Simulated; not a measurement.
# Pt on the Li site in LiF: how the atoms around it move

Pt on the Li site in LiF, a crystal with space group Fm3̄m: charge state +1, in a supercell of 54 atoms whose total spin moment was set to 2 μB. The atoms were relaxed with PBEsol.

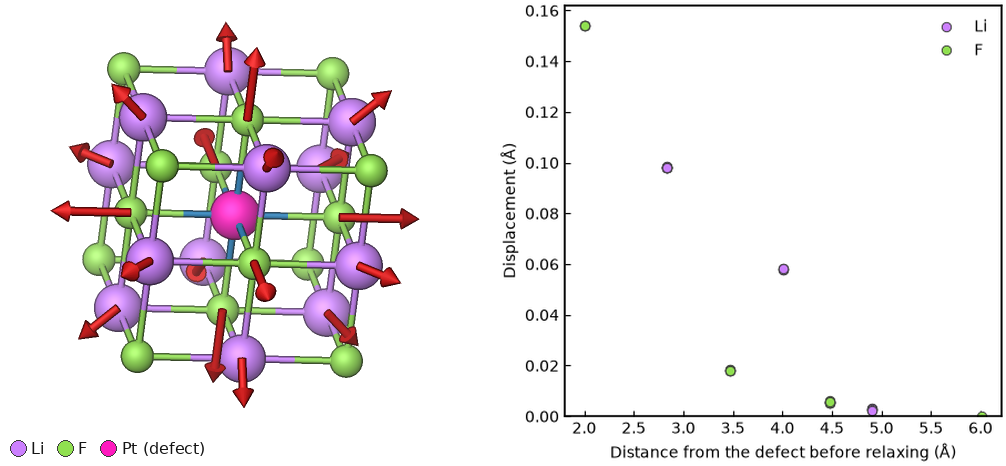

Left: the surroundings of the defect before relaxing, with arrows 10 times as long as the displacements. Right: how far each other atom moves.

The nearest neighbours of the Pt atom are six F. Their distance from it grows from 2.00 to 2.16 Å on average. The largest displacement of another atom is 0.15 Å; beyond 4.2 Å, half the shortest distance between a defect and its periodic image, no atom moves by more than 0.01 Å.

Measured cost: 34 s on 4 threads of Arm Neoverse V1, shared host (relaxation of atoms, PBEsol, spin-polarised, Li26PtF27, 54 atoms, charge +1, k-mesh 1×1×1, cutoff 420 eV).
